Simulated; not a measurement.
# V_Zn-H in ZnS (F-43m), charge +1

One charge state (+1) of a complex in ZnS (F-43m), run in a cell of 54 host atoms with 1 Zn taken out and 1 H put in.

Program: an electronic-structure code. Level of theory: plane-wave PAW DFT, r2SCAN; relaxation and single points of a defect supercell at fixed charge in a uniform background. Results are calculated unless marked as measured.

### 1. The structure

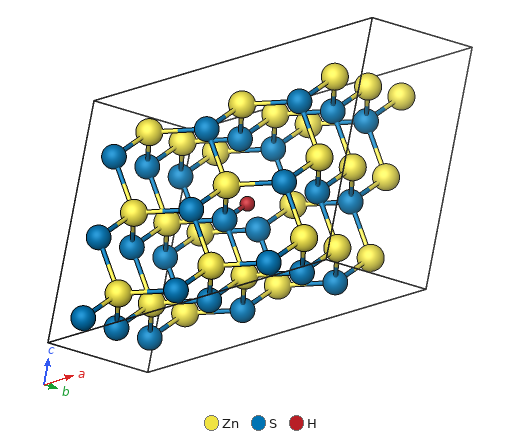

Start, viewed slightly off an axis; zinc yellow, sulfur blue, hydrogen red.

The cell holds 54 atoms: 26 Zn, 27 S and 1 H. Cell: a = 11.435 Å, b = 11.435 Å, c = 11.435 Å, α = 60.0°, β = 60.0°, γ = 60.0°. It derives from ZnS (space group F-43m). Nearest the centre at fractional (0.667, 0.333, 0.667): H54 at 0.83 Å, S22 at 2.33 Å, S40 at 2.33 Å, S24 at 2.33 Å, S28 at 2.33 Å, Zn43 at 3.81 Å, Zn35 at 3.81 Å, Zn11 at 3.81 Å. The cell carries charge +1.

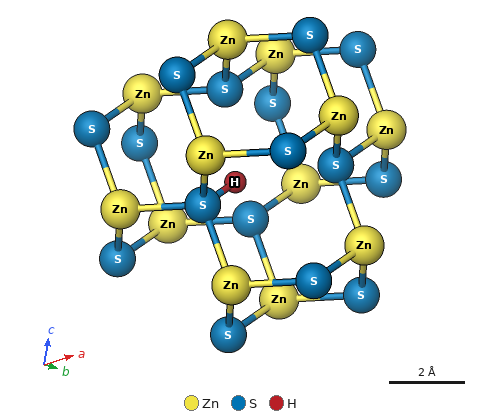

The atoms within 5 Å of the centre.

Coordinates:

```xyz
54
Lattice="0.0000 8.0855 8.0855 8.0855 0.0000 8.0855 8.0855 8.0855 0.0000" Properties=species:S:1:pos:R:3 pbc="T T T"
Zn    0.0000    0.0000    0.0000
S     4.0427    4.0427    4.0427
Zn    2.6952    2.6952    0.0000
S     6.7379    6.7379    4.0427
Zn    5.3903    5.3903    0.0000
S     9.4331    9.4331    4.0427
Zn    2.6952    0.0000    2.6952
S     6.7379    4.0427    6.7379
Zn    5.3903    2.6952    2.6952
S     9.4331    6.7379    6.7379
Zn    8.0855    5.3903    2.6952
S    12.1282    9.4331    6.7379
Zn    5.3903    0.0000    5.3903
S     9.4331    4.0427    9.4331
Zn    8.0855    2.6952    5.3903
S    12.1282    6.7379    9.4331
Zn   10.7806    5.3903    5.3903
S    14.8234    9.4331    9.4331
Zn    0.0000    2.6952    2.6952
S     4.0427    6.7379    6.7379
Zn    2.6952    5.3903    2.6952
S     6.7379    9.4331    6.7379
Zn    5.3903    8.0855    2.6952
S     9.4331   12.1282    6.7379
Zn    2.6952    2.6952    5.3903
S     6.7379    6.7379    9.4331
Zn    5.3903    5.3903    5.3903
S     9.4331    9.4331    9.4331
Zn    8.0855    8.0855    5.3903
S    12.1282   12.1282    9.4331
Zn    5.3903    2.6952    8.0855
S     9.4331    6.7379   12.1282
Zn    8.0855    5.3903    8.0855
S    12.1282    9.4331   12.1282
Zn   10.7806    8.0855    8.0855
S    14.8234   12.1282   12.1282
Zn    0.0000    5.3903    5.3903
S     4.0427    9.4331    9.4331
Zn    2.6952    8.0855    5.3903
S     6.7379   12.1282    9.4331
Zn    5.3903   10.7806    5.3903
S     9.4331   14.8234    9.4331
Zn    2.6952    5.3903    8.0855
S     6.7379    9.4331   12.1282
Zn    5.3903    8.0855    8.0855
S     9.4331   12.1282   12.1282
S    12.1282   14.8234   12.1282
Zn    5.3903    5.3903   10.7806
S     9.4331    9.4331   14.8234
Zn    8.0855    8.0855   10.7806
S    12.1282   12.1282   14.8234
Zn   10.7806   10.7806   10.7806
S    14.8234   14.8234   14.8234
H     7.6044   10.2996    7.6044
```

The host's dielectric constants go in as inputs: 6.09 for the electrons alone, 9.21 with the ions, computed on the host (DFPT, PBEsol, on the r2SCAN cell), and a cell off the functional's own equilibrium shifts the ionic part.

The cell's shortest repeat is 11.4 Å.

The run is spin-polarised, with the moment locked to 2 μB.

### 2. Relaxing the atoms, r2SCAN

Each atom starts 0.05 Å or so off its site in a random direction: a symmetric start keeps its symmetry, and would miss off-centre moves and Jahn–Teller distortions. Forces are taken at one point at (¼, ¼, ¼). The cell holds 1 electron fewer than the neutral one, with a uniform background that keeps it neutral on the whole. The moment is locked at 2 μB to get this spin state; other moments, where tried, are runs of their own.

The input, qp1_M2.relax/input.yaml:

```yaml
crystal:
  lattice:
    - [0.0, 2.69516123, 2.69516123]
    - [2.69516123, 0.0, 2.69516123]
    - [2.69516123, 2.69516123, 0.0]
  atoms:
    - { symbol: Zn, position: [0.0, 0.0, 0.0] }
    - { symbol: S, position: [0.75, 0.75, 0.75] }
  supercell: [3, 3, 3]
  defects:
    - { vacancy: 46 }
    - { interstitial: { symbol: H, position: [0.636917, 0.303584, 0.636917] } }
total_charge: 1
basis:
  ecutwfc: 500
  xc_grid: 2
hamiltonian:
  xc: r2scan
  pseudopotentials: { kind: paw, paw: { folder: soft_1 } }
kpoints:
  mp_grid: { grid: [1, 1, 1], shift: [0.25, 0.25, 0.25] }
magnetization:
  spin_polarized: true
  initial_magnetization: 2
  spin_locking: { lock_magnetization: hard }
scf:
  occupations: { method: fixed }
  max_iter: 100
output:
  forces: true
  charged_corrections:
    epsilon: 6.09
    static_epsilon: 9.21
    defect_position: [0.666667, 0.333333, 0.666667]
relax:
  f_tol: 0.02
  max_steps: 80
  random_displacement: { amplitude: 0.05, seed: 8979 }
checkpoint:
  write: "../qp1_M2.relax.run"
  compress: false
  write_wavefunctions: true
  write_every: 100000
```

Started as:

```sh
dft run input.yaml --threads 4 --pin off --max-ram 15073MiB --backend cpu --events-out ev --progress --plain --runs-dir out
```

Numbers of over 12 decimals in the logs are rounded to 6 here.

The program printed:

```text
[... repeated set-up lines and file paths are left out, and long positions are rounded to six places ...]
Warning: This run holds its total moment fixed (magnetization.spin_locking.lock_magnetization: hard) and mixes its density by anderson or broyden (scf.mixing.algorithm, typed or taken by auto). [...]
Engine: dft, aarch64-unknown-linux-gnu
Pseudopotentials: kind: paw
Pseudopotential: Zn, paw, valence charge 12, recommended cutoff 500 eV (meta_gga), soft_1/Zn.paw
Pseudopotential: S, paw, valence charge 6, recommended cutoff 500 eV (meta_gga), soft_1/S.paw
Pseudopotential: H, paw, valence charge 1, recommended cutoff 500 eV (meta_gga), soft_1/H.paw
Functional definition: r2SCAN
  parameter k0 = 0.174
  parameter k1 = 0.065
  parameter a1 = 4.9479
  exchange = r2scan_x(k0 = k0, k1 = k1, a1 = a1)
  correlation = r2scan_c
Crystal: 54 atoms, lattice volume = 1057.178 Å³
Basis set: ecut = 500 eV, 26813 PW (Γ), exchange–correlation on 180×180×180 points (8 copies of the dense FFT grid, shifted against one another)
Bands: 292, of which v1, the nominal top of the filled ones, is band 237 counted from 1 (236 counted from 0)
Symmetry: 1 space group operations
k-points: 1
Non-local potential: Zn, projectors of the file, l = 0: 2, l = 1: 2, l = 2: 3, l = 3: 1
Non-local potential: S, projectors of the file, l = 0: 2, l = 1: 2, l = 2: 1
Non-local potential: H, projectors of the file, l = 0: 2, l = 1: 1
PAW form: soft (Blöchl's): semilocal exchange-correlation on the pseudo side does not see the compensation charge
PAW frozen core: Zn, regenerated for the run's functional (the file was generated under x = pbe(κ = 0.804, μ = 0.219515), c = pbe(β = 0.066725))
PAW frozen core: S, regenerated for the run's functional (the file was generated under x = pbe(κ = 0.804, μ = 0.219515), c = pbe(β = 0.066725))
PAW one-centre angular grid: Zn, 590 points (default); XC on 160 Gauss nodes
PAW one-centre angular grid: S, 302 points (default); XC on 160 Gauss nodes
PAW one-centre angular grid: H, 302 points (default); XC on 160 Gauss nodes
Initial density: superposition of atomic densities (chi_scale 0.1, normalization cell, long waves kept (reshape's long-wave potential 0.17 eV rms))
Starting moments: Σ|m| = 2 μB on 54 of 54 sites
Initial wavefunctions: pseudopotential atomic-orbital guess
Functional: x = r2scan, c = r2scan; τ floored in thin density (d = 2e-4 eV/Å³)
SCF iter   1: F=—  HF=-110995.801398 eV  |F-HF|=—  |Δ(HF+E_count)|=         —  Δρ=3.32e-2 (↑2.91e-2 ↓3.32e-2)  dr2=2.35e1  dr2_τ=1.07e-1  dr2_m=2.24e-1  M=2.000 μB ∫|m|=2.074 μB  β_m=1.20  ethr=3.10e-3  ⟨swp⟩=5.0  Hψ=2140  notcnv=0  defer=94
preconditioner: auto → Resta (q_TF=auto, 2.387 Å⁻¹)  ε∞=5.3  [insulator: Δε(μ)=0.521 eV  Ē_g=12.009 eV  n_scr=258 (ndim 8)  ℏωp=24.9 eV  f_vac=0.001  ε∞_Penn≈5.3]
spin=Collinear: Resta preconditioning applied to the charge; magnetization (m = ρ↑ − ρ↓) channel mixes plain (no charge-response kernel on spin).
SCF iter   2: F=—  HF=-110992.817839 eV  |F-HF|=—  |Δ(HF+E_count)|=    2.98e0  Δρ=1.75e-2 (↑1.75e-2 ↓1.69e-2)  dr2=8.99e0  dr2_τ=1.45e-2  dr2_m=5.71e-3  M=2.000 μB ∫|m|=2.265 μB  β_m=1.20  ethr=3.10e-3  ⟨swp⟩=2.0  Hψ=938  notcnv=0  defer=104  κ⁻¹=1.0e0(r=1)
SCF iter   3: F=—  HF=-110992.235207 eV  |F-HF|=—  |Δ(HF+E_count)|=   5.83e-1  Δρ=6.00e-3 (↑6.00e-3 ↓5.94e-3)  dr2=1.37e0  dr2_τ=5.84e-3  dr2_m=1.98e-2  M=2.000 μB ∫|m|=2.308 μB  β_m=1.20  ethr=1.90e-3  ⟨swp⟩=2.0  Hψ=939  notcnv=0  defer=105  κ⁻¹=5.3e-2(r=2)
SCF iter   4: F=—  HF=-110992.241684 eV  |F-HF|=—  |Δ(HF+E_count)|=   6.48e-3  Δρ=4.37e-3 (↑3.54e-3 ↓4.37e-3)  dr2=8.03e-1  dr2_τ=2.22e-3  dr2_m=1.32e-2  M=2.000 μB ∫|m|=2.275 μB  β_m=1.20  ethr=2.89e-4  ⟨swp⟩=3.0  Hψ=984  notcnv=0  defer=106  κ⁻¹=1.5e-2(r=3)
SCF iter   5: F=—  HF=-110992.264152 eV  |F-HF|=—  |Δ(HF+E_count)|=   2.25e-2  Δρ=2.97e-3 (↑2.96e-3 ↓2.97e-3)  dr2=4.47e-1  dr2_τ=8.49e-4  dr2_m=1.71e-3  M=2.000 μB ∫|m|=2.279 μB  β_m=1.20  ethr=1.69e-4  ⟨swp⟩=2.0  Hψ=910  notcnv=0  defer=106  κ⁻¹=7.3e-3(r=4)
SCF iter   6: F=—  HF=-110992.347143 eV  |F-HF|=—  |Δ(HF+E_count)|=   8.30e-2  Δρ=3.16e-3 (↑1.20e-3 ↓3.16e-3)  dr2=3.52e-1  dr2_τ=2.89e-3  dr2_m=2.49e-2  M=2.000 μB ∫|m|=2.319 μB  β_m=1.20  ethr=9.43e-5  ⟨swp⟩=3.0  Hψ=916  notcnv=0  defer=106  κ⁻¹=7.4e-4(r=5)
SCF iter   7: F=—  HF=-110992.334923 eV  |F-HF|=—  |Δ(HF+E_count)|=   1.22e-2  Δρ=1.15e-3 (↑9.75e-4 ↓1.15e-3)  dr2=4.55e-2  dr2_τ=3.15e-4  dr2_m=1.90e-3  M=2.000 μB ∫|m|=2.273 μB  β_m=1.20  ethr=7.43e-5  ⟨swp⟩=2.0  Hψ=987  notcnv=0  defer=106  κ⁻¹=5.5e-4(r=6)
SCF iter   8: F=—  HF=-110992.333225 eV  |F-HF|=—  |Δ(HF+E_count)|=   1.70e-3  Δρ=7.51e-4 (↑6.76e-4 ↓7.51e-4)  dr2=1.29e-2  dr2_τ=4.73e-5  dr2_m=9.34e-5  M=2.000 μB ∫|m|=2.266 μB  β_m=1.20  ethr=9.60e-6  ⟨swp⟩=3.0  Hψ=918  notcnv=0  defer=106  κ⁻¹=2.7e-4(r=7)
SCF iter   9: F=—  HF=-110992.330332 eV  |F-HF|=—  |Δ(HF+E_count)|=   2.89e-3  Δρ=1.76e-4 (↑1.71e-4 ↓1.76e-4)  dr2=1.05e-3  dr2_τ=7.36e-6  dr2_m=2.10e-5  M=2.000 μB ∫|m|=2.267 μB  β_m=1.20  ethr=2.72e-6  ⟨swp⟩=2.0  Hψ=960  notcnv=0  defer=106  κ⁻¹=3.8e-5(r=8)
SCF iter  10: F=—  HF=-110992.331644 eV  |F-HF|=—  |Δ(HF+E_count)|=   1.31e-3  Δρ=1.47e-4 (↑1.26e-4 ↓1.47e-4)  dr2=6.29e-4  dr2_τ=3.85e-6  dr2_m=1.62e-5  M=2.000 μB ∫|m|=2.269 μB  β_m=1.20  ethr=2.22e-7  ⟨swp⟩=2.5  Hψ=1035  notcnv=0  defer=105  κ⁻¹=3.0e-5(r=8)
SCF iter  11: F=—  HF=-110992.332420 eV  |F-HF|=—  |Δ(HF+E_count)|=   7.75e-4  Δρ=9.29e-5 (↑8.91e-5 ↓9.29e-5)  dr2=2.51e-4  dr2_τ=1.19e-6  dr2_m=6.12e-6  M=2.000 μB ∫|m|=2.270 μB  β_m=1.20  ethr=1.33e-7  ⟨swp⟩=2.0  Hψ=955  notcnv=0  defer=106  κ⁻¹=1.8e-5(r=8)
SCF iter  12: F=—  HF=-110992.332396 eV  |F-HF|=—  |Δ(HF+E_count)|=   2.37e-5  Δρ=8.39e-5 (↑8.39e-5 ↓8.14e-5)  dr2=1.91e-4  dr2_τ=5.11e-7  dr2_m=6.44e-7  M=2.000 μB ∫|m|=2.269 μB  β_m=1.20  ethr=5.30e-8  ⟨swp⟩=2.0  Hψ=699  notcnv=0  defer=106  κ⁻¹=4.3e-6(r=8)
SCF iter  13: F=—  HF=-110992.332431 eV  |F-HF|=—  |Δ(HF+E_count)|=   3.48e-5  Δρ=4.22e-5 (↑2.48e-5 ↓4.22e-5)  dr2=5.77e-5  dr2_τ=5.70e-7  dr2_m=4.42e-6  M=2.000 μB ∫|m|=2.269 μB  β_m=1.20  ethr=4.02e-8  ⟨swp⟩=2.0  Hψ=909  notcnv=0  defer=106  κ⁻¹=1.6e-6(r=8)
SCF iter  14: F=—  HF=-110992.332431 eV  |F-HF|=—  |Δ(HF+E_count)|=   2.41e-7  Δρ=2.24e-5 (↑1.40e-5 ↓2.24e-5)  dr2=1.72e-5  dr2_τ=6.49e-8  dr2_m=4.24e-7  M=2.000 μB ∫|m|=2.270 μB  β_m=1.20  ethr=1.22e-8  ⟨swp⟩=2.0  Hψ=910  notcnv=0  defer=106  κ⁻¹=6.7e-6(r=8)
SCF iter  15: F=—  HF=-110992.332422 eV  |F-HF|=—  |Δ(HF+E_count)|=   9.19e-6  Δρ=1.11e-5 (↑1.02e-5 ↓1.11e-5)  dr2=3.10e-6  dr2_τ=2.19e-8  dr2_m=6.99e-8  M=2.000 μB ∫|m|=2.269 μB  β_m=1.20  ethr=2.11e-9  ⟨swp⟩=4.0  Hψ=1961  notcnv=0  κ⁻¹=2.5e-5(r=8)
[...]
SCF iter   6: F=—  HF=-110993.250168 eV  |F-HF|=—  |Δ(HF+E_count)|=   1.95e-7  Δρ=6.51e-6 (↑6.51e-6 ↓6.29e-6)  dr2=1.65e-6  dr2_τ=1.07e-8  dr2_m=5.56e-8  M=2.000 μB ∫|m|=2.277 μB  β_m=1.20  ethr=3.25e-9  ⟨swp⟩=2.0  Hψ=920  notcnv=0  defer=97  κ⁻¹=4.0e-4(r=5)
SCF iter   7: F=—  HF=-110993.250169 eV  |F-HF|=—  |Δ(HF+E_count)|=   5.68e-7  Δρ=4.49e-6 (↑3.36e-6 ↓4.49e-6)  dr2=1.08e-6  dr2_τ=4.35e-9  dr2_m=2.85e-8  M=2.000 μB ∫|m|=2.277 μB  β_m=1.20  ethr=3.49e-10  ⟨swp⟩=2.0  Hψ=929  notcnv=0  defer=97  κ⁻¹=3.3e-4(r=6)
SCF iter   8: F=—  HF=-110993.250169 eV  |F-HF|=—  |Δ(HF+E_count)|=   3.83e-8  Δρ=2.08e-6 (↑1.57e-6 ↓2.08e-6)  dr2=2.03e-7  dr2_τ=1.04e-9  dr2_m=6.79e-9  M=2.000 μB ∫|m|=2.277 μB  β_m=1.20  ethr=2.27e-10  ⟨swp⟩=2.0  Hψ=917  notcnv=0  defer=97  κ⁻¹=1.3e-4(r=7)
SCF iter   9: F=—  HF=-110993.250169 eV  |F-HF|=—  |Δ(HF+E_count)|=   2.31e-8  Δρ=1.86e-6 (↑9.29e-7 ↓1.86e-6)  dr2=1.60e-7  dr2_τ=8.94e-10  dr2_m=6.08e-9  M=2.000 μB ∫|m|=2.277 μB  β_m=1.20  ethr=2.11e-11  ⟨swp⟩=4.0  Hψ=2005  notcnv=0  κ⁻¹=3.0e-5(r=8)
SCF iter  10: F=—  HF=-110993.250169 eV  |F-HF|=—  |Δ(HF+E_count)|=   1.43e-9  Δρ=1.03e-6 (↑6.88e-7 ↓1.03e-6)  dr2=4.48e-8  dr2_τ=3.42e-10  dr2_m=1.88e-9  M=2.000 μB ∫|m|=2.277 μB  β_m=1.20  ethr=2.11e-11  ⟨swp⟩=2.0  Hψ=1978  notcnv=0  κ⁻¹=7.2e-5(r=8)
SCF iter  11: F=-110993.250169 eV  HF=-110993.250169 eV  |F-HF|=1.31e-10  |Δ(HF+E_count)|=   2.97e-9  Δρ=4.60e-7 (↑3.29e-7 ↓4.60e-7)  dr2=8.25e-9  dr2_τ=4.65e-11  dr2_m=2.86e-10  M=2.000 μB ∫|m|=2.277 μB  ethr=9.46e-12  ⟨swp⟩=3.5  Hψ=1531  notcnv=0
SCF 6 converged in 11 iterations: F = -110993.250169 eV  dr2 = 8.25e-9
relax step   6: F+E_penalty+E_count = -110993.25016902 eV  Δ(F+E_penalty+E_count) = -4.311e-4 eV  max|allowed force component| = 2.012e-3 eV/Å  Δτ_max = 0.0042 Å  (11 SCF iters, accepted)
NSCF: frozen V_eff on 1 k-points
the band table was solved once a step of the walk had ended and its energy, with any forces and stress, was formed, with the checks that follow a solve (2637 applications of the Hamiltonian). They found nothing against the state; [...]
iter 1 solved again at ethr=1.73e-12 eV; its pass at ethr=3.10e-3 eV (dr2=8.18e-9 eV) is discarded
SCF iter   1: F=—  HF=-110993.250169 eV  |F-HF|=—  |Δ(HF+E_count)|=         —  Δρ=4.61e-7 (↑3.29e-7 ↓4.61e-7)  dr2=8.31e-9  dr2_τ=4.69e-11  dr2_m=2.86e-10  M=2.000 μB ∫|m|=2.277 μB  β_m=1.20  ethr=1.73e-12  ⟨swp⟩=2.0  Hψ=2096  notcnv=0
SCF iter   2: F=-110993.250169 eV  HF=-110993.250169 eV  |F-HF|=1.24e-9  |Δ(HF+E_count)|=   1.76e-9  Δρ=3.19e-7 (↑2.71e-7 ↓3.19e-7)  dr2=6.26e-9  dr2_τ=1.25e-11  dr2_m=3.13e-11  M=2.000 μB ∫|m|=2.277 μB  ethr=1.73e-12  ⟨swp⟩=3.0  Hψ=1070  notcnv=0
SCF 7 converged in 2 iterations: F = -110993.250169 eV  dr2 = 6.26e-9
NSCF: frozen V_eff on 1 k-points
the band table was solved once a step of the walk had ended and its energy, with any forces and stress, was formed, with the checks that follow a solve (1775 applications of the Hamiltonian). They found nothing against the state; [...]
SCF converged after 2 iterations
Stability not checked: this state was not tested for a lower state beside it, because the mixer in use, unlike msr1, does not test its closes by its own steps (another_mixer; see scf.mixing.algorithm and scf.lower_state_search)
Magnetization: 2.0000 μB (238.0000 up, 236.0000 down)
Absolute magnetization: 2.2880 μB (∫|ρ↑−ρ↓|, with the PAW one-centre terms)
Spin contamination: 0.0055 ħ² per cell (⟨S²⟩ above its minimum at these occupations)
Per-site moments (μB) at R_I (Å): [(0.00308851, 0.959955), (0.083441, 0.959807), (0.00195418, 0.958412), [... 51 left out ...]
Free energy (F): -110993.250169 eV
Harris-Foulkes:  -110993.250169 eV  (|F-HF|=1.24e-9)
Internal energy: -110993.250169 eV  (E = F + TS)
E sigma→0 (E₀):  -110993.250169 eV
Fermi energy:    5.292486 (↑ 5.292486, ↓ 5.145247) eV
--- Per-component energies (eV) ---
  E_band       = -147.430660
  E_kinetic    = 6655.362804
  E_local      = -60187.510735  (includes V_loc(G=0)·N_el)
  E_nonlocal   = 22405.570346
  E_hartree    = 23072.389081
  E_xc         = -4084.016013
  E_vxc        = -3738.214369  (∫ρ·V_xc dr)
  E_paw        = -66479.597672  (= ΣΔE_a)
  E_vpaw       = -11609.272490  (= ΣTr[D̂ρ^β])
  E_aug_tail   = 0.001728  (compensation charges beyond the density's cutoff)
  E_vtau       = 181.852476  (kinetic-family band-sum trace: ∫τ·v_τ [+ j·A + Jᵃ·Aᵃ] dr)
  E_ewald      = -32367.737969
  E_core_change = -7.711740  (= ΣΔE_core)
  E_smearing   = -0.000000  (= −TS)
  E_closure    = -0.000000  (closes the sum)
  E_deformation_potential = 11.722545  (in the stress; not in F)
  Σ components = -110993.250169   (vs F -110993.250169, Δ=0.00e0)
--- Forces (eV/Å), atoms counted from 1 ---
  atom   1  Zn     0.00050205    -0.00038060    -0.00001623
  atom   2  S     -0.00044377    -0.00015255     0.00008983
  [... 8 atoms left out ...]
  atom  11  Zn     0.00021193     0.00020719     0.00053703
  [... 10 atoms left out ...]
  atom  22  S      0.00040384    -0.00008545     0.00053496
  [... 1 atom left out ...]
  atom  24  S     -0.00092351    -0.00061859     0.00101036
  atom  25  Zn     0.00023583     0.00021508    -0.00044163
  [... 2 atoms left out ...]
  atom  28  S     -0.00121823     0.00171155    -0.00169506
  [... 6 atoms left out ...]
  atom  35  Zn     0.00004737    -0.00075261     0.00159541
  [... 4 atoms left out ...]
  atom  40  S      0.00117831    -0.00109187    -0.00198217
  [... 2 atoms left out ...]
  atom  43  Zn     0.00070491     0.00079319    -0.00063050
  [... 8 atoms left out ...]
  atom  52  Zn     0.00023668    -0.00083395     0.00072999
  [... 1 atom left out ...]
  atom  54  H     -0.00064336    -0.00098550    -0.00047727
  max |Σ_I F_I| component: 1.37e-3 eV/Å
--- Charged-cell corrections in eV (Makov–Payne, q = +1.000 e, ε = 9.210) ---
  F (periodic)     = -110993.250169  (uncorrected; the corrections below are reported, never added to it)
  E_corr1          = +0.221642  (monopole, q²α_M/2εL)
  F Makov-Payne    = -110993.028527  (F + E_corr1; no measured alignment; for a localised charge, not one spread in a band: unchecked)
  no potential alignment in this run, which stands beside a crystal: run the host's input off dft write-host-input, and read the two finished runs by dft place-levels (neither reads a slab, a wire or a sheet, whose cell leaves a vacuum)
--- Band table (eV) ---
  k-point 0 ↑: bands = ["-8.6290", "-8.2151", "-7.8839", "-7.7258", [... 284 left out ...] "12.5100", "12.7316", "12.7317", "12.8329"]
  k-point 0 ↓: bands = ["-8.5945", "-8.1537", "-7.8242", "-7.6589", [... 284 left out ...] "12.5351", "12.7490", "12.7491", "12.8595"]
--- Relaxed structure (6 steps of the walk, 6 accepted, 0 SCFs on fresh bases) ---
  F+E_penalty+E_count = -110993.25016902 eV   max|allowed force component| = 2.012e-3 eV/Å
  atoms:
    - { symbol: Zn, position: [-0.000351, 0.001195, -0.000109] }
    - { symbol: S, position: [0.250444, 0.250524, 0.250680] }
    [... 8 atoms left out ...]
    - { symbol: Zn, position: [-0.003010, 0.332752, 0.665944] }
    [... 10 atoms left out ...]
    - { symbol: S, position: [0.577976, 0.245034, 0.578271] }
    [... 1 atom left out ...]
    - { symbol: S, position: [0.582822, 0.249887, 0.917920] }
    - { symbol: Zn, position: [0.336288, 0.333967, -0.001490] }
    [... 2 atoms left out ...]
    - { symbol: S, position: [0.582779, 0.584865, 0.582996] }
    [... 6 atoms left out ...]
    - { symbol: Zn, position: [0.336236, 0.665330, 0.667158] }
    [... 4 atoms left out ...]
    - { symbol: S, position: [0.917728, 0.249872, 0.583046] }
    [... 2 atoms left out ...]
    - { symbol: Zn, position: [0.665683, 0.332765, -0.002767] }
    [... 8 atoms left out ...]
    - { symbol: Zn, position: [0.665684, 0.664075, 0.665927] }
    [... 1 atom left out ...]
    - { symbol: H, position: [0.626227, 0.293236, 0.626587] }
```

Run time: 7.8 min. Hardware: 4 threads of Arm Neoverse V2, shared host; peak memory 4.8 GiB; 31 min of CPU time.

[end of part 1 of 2]

[Logs are printed without paths, hosts, clocks, repeated set-up lines and the standing remarks that a program may print on its own settings, such as how far it seeks lower states.]

[Hosts, paths, dates, database ids (printed as entryN), source tags and the programs' standing remarks are cut or masked in the printed files.]

[A defect's name tells the site on which it was built; relaxed atoms can leave that site.]

[For some hosts the program warned that the k-mesh of the response run may be too coarse for force constants and the static dielectric constant; such warnings are not shown here.]
